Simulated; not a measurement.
# P2C2O: what a guessed cell relaxes into, part 2 of 4

Where does this trial cell of P2C2O go when cell and atoms are let free?

DFT PBE+D3(BJ), scalar-relativistic, plane waves, PAW.

## 4. A loose first relaxation

Input file input.yaml:

```yaml
crystal:
  lattice:
    - [-2.01312309, 2.52799718, 3.83606552]
    - [2.01312309, -2.52799718, 3.83606552]
    - [2.01312309, 2.52799718, -3.83606552]
  atoms:
    - { symbol: P, position: [0.70194535, 0.20194535, 0.5] }
    - { symbol: P, position: [0.29805465, 0.79805465, 0.5] }
    - { symbol: C, position: [0.26747924, 0.5, 0.76747924] }
    - { symbol: C, position: [0.73252076, 0.5, 0.23252076] }
    - { symbol: O, position: [0.0, 0.0, 0.0] }
basis:
  ecutwfc: 420
kpoints:
  mp_grid: { grid: [6, 6, 6] }
hamiltonian:
  xc: pbe
  dispersion: d3bj
scf:
  occupations: { method: gaussian, width: 0.1 }
  lower_state_search: "off"
output:
  forces: true
  stress: true
  eigenvalues: true
relax:
  adjacent_minimum: "off"
  f_tol: 0.04
  max_steps: 70
  cell: { stress_tol: 0.4 }
```

Run with:

```sh
$ dft run input.yaml --threads 1 --pin off --max-ram 2560MiB --backend cpu --events-out ev --progress --plain --runs-dir out
```

What it wrote:

```text
Warning: RAYON_NUM_THREADS=1 ignored (pool sized by the plan → 1); use --threads N
Engine: dft, aarch64-unknown-linux-gnu
Pseudopotentials: kind: paw
Pseudopotential: P, paw, valence charge 5, recommended cutoff 420 eV (normal), P.paw
Pseudopotential: C, paw, valence charge 4, recommended cutoff 420 eV (normal), C.paw
Pseudopotential: O, paw, valence charge 6, recommended cutoff 420 eV (normal), O.paw
Functional definition: PBE
  parameter kappa = 0.804
  parameter beta = 0.06672455060314922
  exchange = pbe_x(kappa = kappa, mu = beta*pi^2/3)
  correlation = pbe_c(beta = beta)
Crystal: 5 atoms, lattice volume = 78.090 Å³
Basis set: ecut = 420 eV, 1547 PW (Γ), exchange–correlation on 72×72×72 points (8 copies of the dense FFT grid, shifted against one another)
Bands: 17, of which v1, the nominal top of the filled ones, is band 12 counted from 1 (11 counted from 0)
Symmetry: 8 space group operations
Space group: Immm (ITA 71), of the structure as read, at distance tolerance 4.3e-5 Å
k-points: 46 of 216
Non-local potential: P, projectors of the file, l = 0: 2, l = 1: 2, l = 2: 2
Non-local potential: C, projectors of the file, l = 0: 2, l = 1: 2, l = 2: 1
Non-local potential: O, projectors of the file, l = 0: 2, l = 1: 2, l = 2: 1
PAW form: soft (Blöchl's): semilocal exchange-correlation on the pseudo side does not see the compensation charge
PAW one-centre angular grid: P, 110 points (default); XC on 64 Gauss nodes
PAW one-centre angular grid: C, 110 points (default); XC on 64 Gauss nodes
PAW one-centre angular grid: O, 110 points (default); XC on 64 Gauss nodes
Initial density: superposition of atomic densities (neutral atoms: chi_scale 0, normalization atom), corrected by the library's trained network
Initial wavefunctions: pseudopotential atomic-orbital guess
Functional: x = pbe(κ = 0.804, μ = 0.2195149727645171), c = pbe(β = 0.06672455060314922)
SCF iter   1: F=—  HF=-2565.307094 eV  |F-HF|=—  |Δ(HF+E_count)|=         —  Δρ=5.08e-3  dr2=2.78e-2  ethr=1.77e-3  ⟨swp⟩=7.3  Hψ=4466  notcnv=0
preconditioner: auto → Kerker (q_TF=auto, 2.241 Å⁻¹)  [metal: Δε(μ)=0.016 eV  Ē_g=7.072 eV  σ=0.100 eV  W_gap=0.09  n_scr=14 (ndim 8)  ℏωp=20.6 eV  f_vac=0.000  D(μ)=4.57/eV (n_scr^D=46)]
SCF iter   2: F=—  HF=-2565.304088 eV  |F-HF|=—  |Δ(HF+E_count)|=   3.01e-3  Δρ=2.16e-3  dr2=5.56e-3  ethr=1.16e-4  ⟨swp⟩=1.8  Hψ=1389  notcnv=0
SCF iter   3: F=—  HF=-2565.303794 eV  |F-HF|=—  |Δ(HF+E_count)|=   2.94e-4  Δρ=2.96e-4  dr2=5.01e-5  ethr=2.31e-5  ⟨swp⟩=2.5  Hψ=1198  notcnv=0
SCF iter   4: F=—  HF=-2565.303818 eV  |F-HF|=—  |Δ(HF+E_count)|=   2.45e-5  Δρ=6.00e-5  dr2=3.11e-6  ethr=2.09e-7  ⟨swp⟩=2.3  Hψ=1389  notcnv=0
SCF iter   5: F=—  HF=-2565.303819 eV  |F-HF|=—  |Δ(HF+E_count)|=   4.07e-7  Δρ=1.52e-5  dr2=1.20e-7  ethr=1.29e-8  ⟨swp⟩=2.4  Hψ=1241  notcnv=0
SCF iter   6: F=-2565.303819 eV  HF=-2565.303819 eV  |F-HF|=5.85e-10  |Δ(HF+E_count)|=   8.60e-8  Δρ=2.97e-6  dr2=6.75e-9  ethr=4.17e-10  ⟨swp⟩=7.5  Hψ=3991  notcnv=0
SCF 1 converged in 6 iterations: F = -2565.303819 eV  dr2 = 6.75e-9
relax step   1: F+E_penalty+E_count = -2565.30381870 eV  Δ(F+E_penalty+E_count) = +0.000e0 eV  max|allowed force component| = 4.466e-1 eV/Å  Δτ_max = 0.0000 Å  P = -25.147 GPa  Ω = 78.090 Å³  (6 SCF iters, dr2 threshold 1.00e-7 eV, accepted)
[... from here on, the SCF cycles and remarks between the steps are left out ...]
relax step   2: F+E_penalty+E_count = -2566.67857676 eV  Δ(F+E_penalty+E_count) = -1.375e0 eV  max|allowed force component| = 9.137e-1 eV/Å  Δτ_max = 0.0250 Å  P = -24.019 GPa  Ω = 68.759 Å³  energy of the carried Pulay correction = +1.643e-2 eV  (6 SCF iters, dr2 threshold 5.00e-7 eV, accepted)
relax step   3: F+E_penalty+E_count = -2568.15819228 eV  Δ(F+E_penalty+E_count) = -1.480e0 eV  max|allowed force component| = 1.926e0 eV/Å  Δτ_max = 0.0678 Å  P = -21.820 GPa  Ω = 61.071 Å³  energy of the carried Pulay correction = +3.164e-2 eV  (6 SCF iters, dr2 threshold 5.00e-7 eV, accepted)
relax step   4: F+E_penalty+E_count = -2569.87433000 eV  Δ(F+E_penalty+E_count) = -1.716e0 eV  max|allowed force component| = 3.029e0 eV/Å  Δτ_max = 0.1054 Å  P = -17.215 GPa  Ω = 54.479 Å³  energy of the carried Pulay correction = +4.608e-2 eV  (6 SCF iters, dr2 threshold 5.00e-7 eV, accepted)
relax step   5: F+E_penalty+E_count = -2572.17350564 eV  Δ(F+E_penalty+E_count) = -2.299e0 eV  max|allowed force component| = 3.312e0 eV/Å  Δτ_max = 0.1402 Å  P = -7.587 GPa  Ω = 48.823 Å³  energy of the carried Pulay correction = +5.966e-2 eV  (6 SCF iters, dr2 threshold 5.00e-7 eV, accepted)
relax step   6: F+E_penalty+E_count = -2574.22202532 eV  Δ(F+E_penalty+E_count) = -2.049e0 eV  max|allowed force component| = 2.155e0 eV/Å  Δτ_max = 0.1943 Å  P = +15.955 GPa  Ω = 45.569 Å³  energy of the carried Pulay correction = +6.803e-2 eV  (6 SCF iters, dr2 threshold 5.00e-7 eV, accepted)
relax step   7: F+E_penalty+E_count = -2574.77603952 eV  Δ(F+E_penalty+E_count) = -5.540e-1 eV  max|allowed force component| = 9.072e-1 eV/Å  Δτ_max = 0.1009 Å  P = +10.701 GPa  Ω = 48.200 Å³  energy of the carried Pulay correction = +6.123e-2 eV  (6 SCF iters, dr2 threshold 5.00e-7 eV, accepted)
relax step   8: F+E_penalty+E_count = -2575.08676295 eV  Δ(F+E_penalty+E_count) = -3.107e-1 eV  max|allowed force component| = 8.425e-1 eV/Å  Δτ_max = 0.0740 Å  P = +6.787 GPa  Ω = 52.016 Å³  energy of the carried Pulay correction = +5.185e-2 eV  (6 SCF iters, dr2 threshold 5.00e-7 eV, accepted)
relax step   9: F+E_penalty+E_count = -2575.21031905 eV  Δ(F+E_penalty+E_count) = -1.236e-1 eV  max|allowed force component| = 7.961e-1 eV/Å  Δτ_max = 0.0523 Å  P = -2.820 GPa  Ω = 56.956 Å³  energy of the carried Pulay correction = +4.049e-2 eV  (6 SCF iters, dr2 threshold 5.00e-7 eV, accepted)
relax step  10: F+E_penalty+E_count = -2575.22736298 eV  Δ(F+E_penalty+E_count) = -1.704e-2 eV  max|allowed force component| = 3.907e-2 eV/Å  Δτ_max = 0.0145 Å  P = +1.102 GPa  Ω = 56.014 Å³  energy of the carried Pulay correction = +4.259e-2 eV  (6 SCF iters, dr2 threshold 5.00e-7 eV, accepted)
relax step  11: F+E_penalty+E_count = -2575.23293958 eV  Δ(F+E_penalty+E_count) = -5.577e-3 eV  max|allowed force component| = 4.947e-2 eV/Å  Δτ_max = 0.0054 Å  P = -0.138 GPa  Ω = 56.165 Å³  energy of the carried Pulay correction = +4.225e-2 eV  (6 SCF iters, dr2 threshold 5.00e-7 eV, accepted)
relax step  12: F+E_penalty+E_count = -2575.23382233 eV  Δ(F+E_penalty+E_count) = -8.827e-4 eV  max|allowed force component| = 3.452e-2 eV/Å  Δτ_max = 0.0039 Å  P = -0.023 GPa  Ω = 56.091 Å³  energy of the carried Pulay correction = +4.242e-2 eV  (6 SCF iters, dr2 threshold 4.96e-7 eV, accepted)
relax step  13: F+E_penalty+E_count = -2575.23731917 eV  Δ(F+E_penalty+E_count) = -3.497e-3 eV  max|allowed force component| = 6.550e-1 eV/Å  Δτ_max = 0.0880 Å  P = +2.221 GPa  Ω = 54.434 Å³  energy of the carried Pulay correction = +4.618e-2 eV  (7 SCF iters, rejected (line search))
relax step  14: F+E_penalty+E_count = -2575.23955767 eV  Δ(F+E_penalty+E_count) = -5.735e-3 eV  max|allowed force component| = 1.665e-1 eV/Å  Δτ_max = 0.0317 Å  P = +0.409 GPa  Ω = 55.655 Å³  energy of the carried Pulay correction = +4.340e-2 eV  (7 SCF iters, accepted)
relax step  15: F+E_penalty+E_count = -2575.24789963 eV  Δ(F+E_penalty+E_count) = -8.342e-3 eV  max|allowed force component| = 3.125e-1 eV/Å  Δτ_max = 0.0367 Å  P = +0.811 GPa  Ω = 55.128 Å³  energy of the carried Pulay correction = +4.459e-2 eV  (6 SCF iters, dr2 threshold 5.00e-7 eV, accepted)
relax step  16: F+E_penalty+E_count = -2575.24250268 eV  Δ(F+E_penalty+E_count) = +5.397e-3 eV  max|allowed force component| = 4.041e-1 eV/Å  Δτ_max = 0.0876 Å  P = +2.226 GPa  Ω = 53.988 Å³  energy of the carried Pulay correction = +4.721e-2 eV  (6 SCF iters, dr2 threshold 5.00e-7 eV, rejected (line search))
relax step  17: F+E_penalty+E_count = -2575.25559197 eV  Δ(F+E_penalty+E_count) = -7.692e-3 eV  max|allowed force component| = 1.518e-1 eV/Å  Δτ_max = 0.0429 Å  P = +0.252 GPa  Ω = 54.960 Å³  energy of the carried Pulay correction = +4.498e-2 eV  (6 SCF iters, accepted)
relax step  18: F+E_penalty+E_count = -2575.25344060 eV  Δ(F+E_penalty+E_count) = +2.151e-3 eV  max|allowed force component| = 2.246e-1 eV/Å  Δτ_max = 0.0225 Å  P = +1.224 GPa  Ω = 54.046 Å³  energy of the carried Pulay correction = +4.708e-2 eV  (6 SCF iters, dr2 threshold 5.00e-7 eV, rejected (line search))
relax step  19: F+E_penalty+E_count = -2575.25684507 eV  Δ(F+E_penalty+E_count) = -1.253e-3 eV  max|allowed force component| = 7.767e-3 eV/Å  Δτ_max = 0.0085 Å  P = -0.096 GPa  Ω = 54.869 Å³  energy of the carried Pulay correction = +4.518e-2 eV  (6 SCF iters, accepted)
relax step  20: F+E_penalty+E_count = -2575.30148865 eV  Δ(F+E_penalty+E_count) = -4.464e-2 eV  max|allowed force component| = 8.147e-3 eV/Å  Δτ_max = 0.0000 Å  P = +0.678 GPa  Ω = 54.869 Å³  stress off target by 2.72e0 GPa  SCF on the basis re-selected at this cell (its energy is not comparable with the rows above)  (6 SCF iters)
relax step  21: F+E_penalty+E_count = -2575.30810271 eV  Δ(F+E_penalty+E_count) = -6.614e-3 eV  max|allowed force component| = 3.051e-2 eV/Å  Δτ_max = 0.0070 Å  P = +0.616 GPa  Ω = 55.037 Å³  energy of the carried Pulay correction = -4.380e-4 eV  (6 SCF iters, dr2 threshold 5.00e-7 eV, accepted)
relax step  22: F+E_penalty+E_count = -2575.31720373 eV  Δ(F+E_penalty+E_count) = -9.101e-3 eV  max|allowed force component| = 3.175e-2 eV/Å  Δτ_max = 0.0149 Å  P = +0.400 GPa  Ω = 55.233 Å³  energy of the carried Pulay correction = -9.289e-4 eV  (6 SCF iters, dr2 threshold 5.00e-7 eV, accepted)
relax step  23: F+E_penalty+E_count = -2575.33404644 eV  Δ(F+E_penalty+E_count) = -1.684e-2 eV  max|allowed force component| = 4.088e-2 eV/Å  Δτ_max = 0.0288 Å  P = +0.388 GPa  Ω = 55.309 Å³  energy of the carried Pulay correction = -1.055e-3 eV  (6 SCF iters, dr2 threshold 5.00e-7 eV, accepted)
relax step  24: F+E_penalty+E_count = -2575.36197250 eV  Δ(F+E_penalty+E_count) = -2.793e-2 eV  max|allowed force component| = 1.056e-1 eV/Å  Δτ_max = 0.0431 Å  P = +0.629 GPa  Ω = 55.382 Å³  energy of the carried Pulay correction = -1.138e-3 eV  (6 SCF iters, dr2 threshold 5.00e-7 eV, accepted)
relax step  25: F+E_penalty+E_count = -2575.40922586 eV  Δ(F+E_penalty+E_count) = -4.725e-2 eV  max|allowed force component| = 7.256e-2 eV/Å  Δτ_max = 0.0367 Å  P = +0.937 GPa  Ω = 55.939 Å³  energy of the carried Pulay correction = -2.559e-3 eV  (6 SCF iters, dr2 threshold 5.00e-7 eV, accepted)
relax step  26: F+E_penalty+E_count = -2575.45940450 eV  Δ(F+E_penalty+E_count) = -5.018e-2 eV  max|allowed force component| = 9.843e-2 eV/Å  Δτ_max = 0.0402 Å  P = +0.779 GPa  Ω = 56.445 Å³  energy of the carried Pulay correction = -3.843e-3 eV  (6 SCF iters, dr2 threshold 5.00e-7 eV, accepted)
relax step  27: F+E_penalty+E_count = -2575.49632486 eV  Δ(F+E_penalty+E_count) = -3.692e-2 eV  max|allowed force component| = 1.702e-1 eV/Å  Δτ_max = 0.0516 Å  P = +0.921 GPa  Ω = 56.631 Å³  energy of the carried Pulay correction = -4.245e-3 eV  (6 SCF iters, dr2 threshold 5.00e-7 eV, accepted)
relax step  28: F+E_penalty+E_count = -2575.49102566 eV  Δ(F+E_penalty+E_count) = +5.299e-3 eV  max|allowed force component| = 1.421e-1 eV/Å  Δτ_max = 0.0273 Å  P = -0.638 GPa  Ω = 57.226 Å³  energy of the carried Pulay correction = -5.619e-3 eV  (6 SCF iters, dr2 threshold 5.00e-7 eV, rejected (line search))
relax step  29: F+E_penalty+E_count = -2575.49774413 eV  Δ(F+E_penalty+E_count) = -1.419e-3 eV  max|allowed force component| = 9.458e-2 eV/Å  Δτ_max = 0.0048 Å  P = -0.527 GPa  Ω = 57.450 Å³  energy of the carried Pulay correction = -6.310e-3 eV  (6 SCF iters, accepted)
relax step  30: F+E_penalty+E_count = -2575.49913708 eV  Δ(F+E_penalty+E_count) = -1.393e-3 eV  max|allowed force component| = 3.704e-2 eV/Å  Δτ_max = 0.0056 Å  P = +0.143 GPa  Ω = 57.146 Å³  energy of the carried Pulay correction = -5.512e-3 eV  (6 SCF iters, dr2 threshold 5.00e-7 eV, accepted)
relax step  31: F+E_penalty+E_count = -2575.62231469 eV  Δ(F+E_penalty+E_count) = -1.232e-1 eV  max|allowed force component| = 4.642e-2 eV/Å  Δτ_max = 0.0000 Å  P = +2.130 GPa  Ω = 57.146 Å³  stress off target by 5.38e0 GPa  SCF on the basis re-selected at this cell (its energy is not comparable with the rows above)  (6 SCF iters)
relax step  32: F+E_penalty+E_count = -2575.65700738 eV  Δ(F+E_penalty+E_count) = -3.469e-2 eV  max|allowed force component| = 1.344e-1 eV/Å  Δτ_max = 0.0057 Å  P = +1.441 GPa  Ω = 58.451 Å³  energy of the carried Pulay correction = -3.701e-3 eV  (6 SCF iters, dr2 threshold 5.00e-7 eV, accepted)
relax step  33: F+E_penalty+E_count = -2575.66725538 eV  Δ(F+E_penalty+E_count) = -1.025e-2 eV  max|allowed force component| = 7.705e-1 eV/Å  Δτ_max = 0.0113 Å  P = -0.568 GPa  Ω = 60.726 Å³  energy of the carried Pulay correction = -9.786e-3 eV  (6 SCF iters, dr2 threshold 5.00e-7 eV, accepted)
relax step  34: F+E_penalty+E_count = -2575.67430412 eV  Δ(F+E_penalty+E_count) = -7.049e-3 eV  max|allowed force component| = 3.757e-2 eV/Å  Δτ_max = 0.0099 Å  P = -0.059 GPa  Ω = 60.714 Å³  energy of the carried Pulay correction = -9.898e-3 eV  (6 SCF iters, dr2 threshold 5.00e-7 eV, accepted)
relax step  35: F+E_penalty+E_count = -2575.69316833 eV  Δ(F+E_penalty+E_count) = -1.886e-2 eV  max|allowed force component| = 3.998e-2 eV/Å  Δτ_max = 0.0000 Å  P = +0.353 GPa  Ω = 60.714 Å³  stress off target by 1.01e0 GPa  SCF on the basis re-selected at this cell (its energy is not comparable with the rows above)  (6 SCF iters)
relax step  36: F+E_penalty+E_count = -2575.69442508 eV  Δ(F+E_penalty+E_count) = -1.257e-3 eV  max|allowed force component| = 3.092e-2 eV/Å  Δτ_max = 0.0007 Å  P = +0.200 GPa  Ω = 61.481 Å³  energy of the carried Pulay correction = -1.990e-3 eV  (6 SCF iters, dr2 threshold 5.00e-7 eV, accepted)
relax step  37: F+E_penalty+E_count = -2575.69663959 eV  Δ(F+E_penalty+E_count) = -2.215e-3 eV  max|allowed force component| = 3.058e-2 eV/Å  Δτ_max = 0.0000 Å  P = +0.214 GPa  Ω = 61.481 Å³  stress off target by 3.51e-1 GPa  SCF on the basis re-selected at this cell (its energy is not comparable with the rows above)  (6 SCF iters)
basis re-selected at this cell: Δ(F+E_penalty+E_count) = -2.215e-3 eV, ΔP = +0.015 GPa vs the last step (what re-selecting the basis moved, of the pressure what is left beyond the Pulay correction that the steps carried, after the strain that the cell walked since its last selection, with what the two solves' SCF thresholds leave and, on support functions, any second-order correction that the steps lacked; it is no measure of the basis error at this ecutwfc). The dense FFT grid was sized anew with the basis: this SCF ran on 32×32×32 points, the steps before it on 30×30×30, so part of this shift can come from that change (see relax.cell in the input reference). This SCF's stress stands 3.51e-1 GPa from its target on what of the cell is left free (relax.cell.stress_tol is 4.00e-1 GPa) and its largest allowed force component is 3.06e-2 eV/Å (relax.f_tol is 4.00e-2 eV/Å): within both
SCF converged after 6 iterations
Free energy (F): -2575.696640 eV
Harris-Foulkes:  -2575.696640 eV  (|F-HF|=0.00e0)
Internal energy: -2575.681352 eV  (E = F + TS)
E sigma→0 (E₀):  -2575.688996 eV
Entropy (-TS):   -0.015288 eV (-3.058 meV/atom)
Fermi energy:    6.850317 eV
--- Per-component energies (eV) ---
  E_band       = -7.352469
  E_kinetic    = 492.020788
  E_local      = -760.746343  (includes V_loc(G=0)·N_el)
  E_nonlocal   = 170.414687
  E_hartree    = 242.396933
  E_xc         = -290.591443
  E_vxc        = -331.761416  (∫ρ·V_xc dr)
  E_paw        = -1493.420501  (= ΣΔE_a)
  E_vpaw       = -62.076354  (= ΣTr[D̂ρ^β])
  E_aug_tail   = 0.002301  (compensation charges beyond the density's cutoff)
  E_ewald      = -934.616247
  E_disp       = -1.141526  (pairwise vdW)
  E_smearing   = -0.015288  (= −TS)
  E_closure    = 0.000000  (closes the sum)
  Σ components = -2575.696640   (vs F -2575.696640, Δ=0.00e0)
--- Forces (eV/Å), atoms counted from 1 ---
  atom   1  P      0.00000000     0.00000000    -0.00420619
  atom   2  P      0.00000000     0.00000000     0.00420619
  atom   3  C      0.00000000    -0.03058350     0.00000000
  atom   4  C      0.00000000     0.03058350     0.00000000
  atom   5  O      0.00000000     0.00000000    -0.00000000
  max |Σ_I F_I| component: 7.89e-31 eV/Å
--- Stress (GPa, compression-positive) ---
        0.347724       0.000000       0.000000
        0.000000       0.350741       0.000000
        0.000000       0.000000      -0.055120
  P = ⅓ Tr σ = 0.2144 GPa (2.144 kbar)
--- Band table (eV; the first three rows and the last of 46) ---
  k-point 0: bands = ["-11.3814", "-9.2053", "-3.7894", "-3.3067", "-0.7614", "1.3260", "2.2865", "3.2049", "3.7966", "4.1950", "4.5369", "5.1354", "6.6141", "8.4907", "9.5235", "11.6652", "14.0924"]
  k-point 1: bands = ["-11.1863", "-9.1085", "-4.5852", "-3.6081", "0.2020", "0.5959", "2.2735", "2.5228", "4.4096", "4.4513", "4.6673", "5.5644", "6.6199", "7.9007", "10.7535", "12.4301", "13.5382"]
  k-point 2: bands = ["-10.7330", "-8.7626", "-6.3759", "-3.0878", "-0.9733", "0.3556", "2.3930", "3.0420", "4.5470", "4.8528", "4.9930", "6.5569", "6.6154", "8.4447", "10.6753", "12.4012", "13.7021"]
  k-point 45: bands = ["-10.9267", "-9.3822", "-4.5967", "-3.4563", "-1.1179", "-0.1812", "1.5327", "3.3911", "4.2360", "4.3707", "5.3424", "7.0911", "8.8641", "9.5095", "10.6054", "13.9266", "14.2325"]
--- Relaxed structure (33 steps of the walk, 29 accepted, 4 SCFs on fresh bases) ---
  F+E_penalty+E_count = -2575.69663959 eV   max|allowed force component| = 3.058e-2 eV/Å   (the final SCF, on the basis selected at the relaxed cell)
  cell:  # Å, volume = 61.4810 Å³
    - [-3.0780857098767043, 1.82350268842598, 2.7383801127856553]
    - [3.0780857098767043, -1.82350268842598, 2.7383801127856553]
    - [3.0780857098767043, 1.82350268842598, -2.7383801127856553]
  atoms:
    - { symbol: P, position: [0.7518181228060001, 0.2518181228060001, 0.5] }
    - { symbol: P, position: [0.24818187719399984, 0.7481818771939999, 0.5] }
    - { symbol: C, position: [0.3178073830571644, 0.5, 0.8178073830571644] }
    - { symbol: C, position: [0.6821926169428356, 0.5, 0.18219261694283556] }
    - { symbol: O, position: [8.895756489314158e-19, 1.1983677513773383e-18, -3.0879210244592254e-19] }
```

Run time: 4.5 min. Hardware: 1 thread of Arm Neoverse N1, shared host; peak memory 0.37 GiB.

Step by step:

| step | E - E(step 1) (eV/cell) | largest force component (eV/Å) | pressure (GPa) | volume (Å³) |
| --- | --- | --- | --- | --- |
| 1 | 0.0000 | 0.4466 | -25.15 | 78.09 |
| 2 | -1.3748 | 0.9137 | -24.02 | 68.76 |
| 3 | -2.8544 | 1.9262 | -21.82 | 61.07 |
| 4 | -4.5705 | 3.0288 | -17.22 | 54.48 |
| 5 | -6.8697 | 3.3119 | -7.59 | 48.82 |
| 6 | -8.9182 | 2.1549 | 15.95 | 45.57 |
| 7 | -9.4722 | 0.9072 | 10.70 | 48.20 |
| 8 | -9.7829 | 0.8425 | 6.79 | 52.02 |
| 9 | -9.9065 | 0.7961 | -2.82 | 56.96 |
| 10 | -9.9235 | 0.0391 | 1.10 | 56.01 |
| 11 | -9.9291 | 0.0495 | -0.14 | 56.17 |
| 12 | -9.9300 | 0.0345 | -0.02 | 56.09 |
| 13 | -9.9335 | 0.6550 | 2.22 | 54.43 |
| 14 | -9.9357 | 0.1665 | 0.41 | 55.65 |
| 15 | -9.9441 | 0.3125 | 0.81 | 55.13 |
| 16 | -9.9387 | 0.4041 | 2.23 | 53.99 |
| 17 | -9.9518 | 0.1518 | 0.25 | 54.96 |
| 18 | -9.9496 | 0.2246 | 1.22 | 54.05 |
| 19 | -9.9530 | 0.0078 | -0.10 | 54.87 |
| 20 | -9.9977 | 0.0081 | 0.68 | 54.87 |
| 21 | -10.0043 | 0.0305 | 0.62 | 55.04 |
| 22 | -10.0134 | 0.0317 | 0.40 | 55.23 |
| 23 | -10.0302 | 0.0409 | 0.39 | 55.31 |
| 24 | -10.0582 | 0.1056 | 0.63 | 55.38 |
| 25 | -10.1054 | 0.0726 | 0.94 | 55.94 |
| 26 | -10.1556 | 0.0984 | 0.78 | 56.45 |
| 27 | -10.1925 | 0.1702 | 0.92 | 56.63 |
| 28 | -10.1872 | 0.1421 | -0.64 | 57.23 |
| 29 | -10.1939 | 0.0946 | -0.53 | 57.45 |
| 30 | -10.1953 | 0.0370 | 0.14 | 57.15 |
| 31 | -10.3185 | 0.0464 | 2.13 | 57.15 |
| 32 | -10.3532 | 0.1344 | 1.44 | 58.45 |
| 33 | -10.3634 | 0.7705 | -0.57 | 60.73 |
| 34 | -10.3705 | 0.0376 | -0.06 | 60.71 |
| 35 | -10.3893 | 0.0400 | 0.35 | 60.71 |
| 36 | -10.3906 | 0.0309 | 0.20 | 61.48 |
| 37 | -10.3928 | 0.0306 | 0.21 | 61.48 |

Step 1 is the start. Steps 20, 31, 35, 37 each repeat the geometry before them on a plane-wave basis chosen anew, so the energy can jump there without any move. Steps 13, 16, 18, 28 were tried and not accepted. The walk judges its steps with a correction for the finite basis (Pulay term) that this column leaves out, so accepted steps can climb here and lower ones be refused.

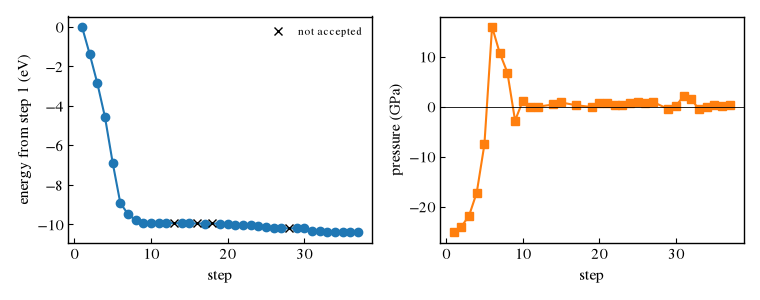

Energy and pressure along the relaxation.

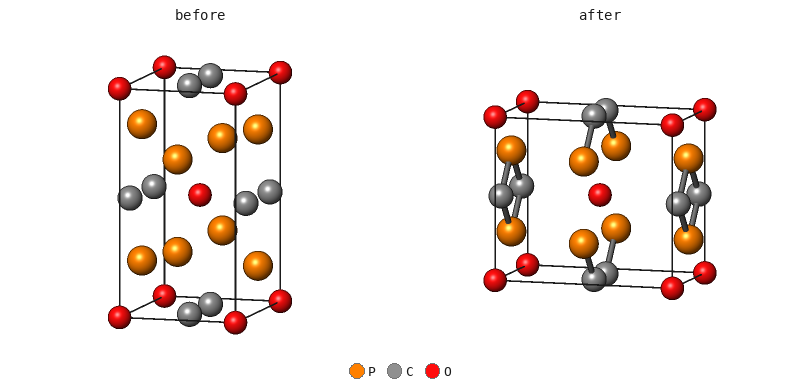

Before and after, at one scale.

Lengths and angles in the start's conventional setting:

|  | before | after | change |
| --- | --- | --- | --- |
| a (Å) | 4.026 | 6.156 | +52.9 % |
| b (Å) | 5.056 | 3.647 | -27.9 % |
| c (Å) | 7.672 | 5.477 | -28.6 % |
| volume (Å³/atom) | 15.62 | 12.30 | -21.3 % |
| shortest distance (Å) | 2.351 | 1.329 | -43.5 % |
| space group (0.01 Å) | Immm | Immm | same |

The run keeps the 8 symmetry operations of the start, so it could not have lowered the symmetry.

(Part 2 of 4 ends here.)
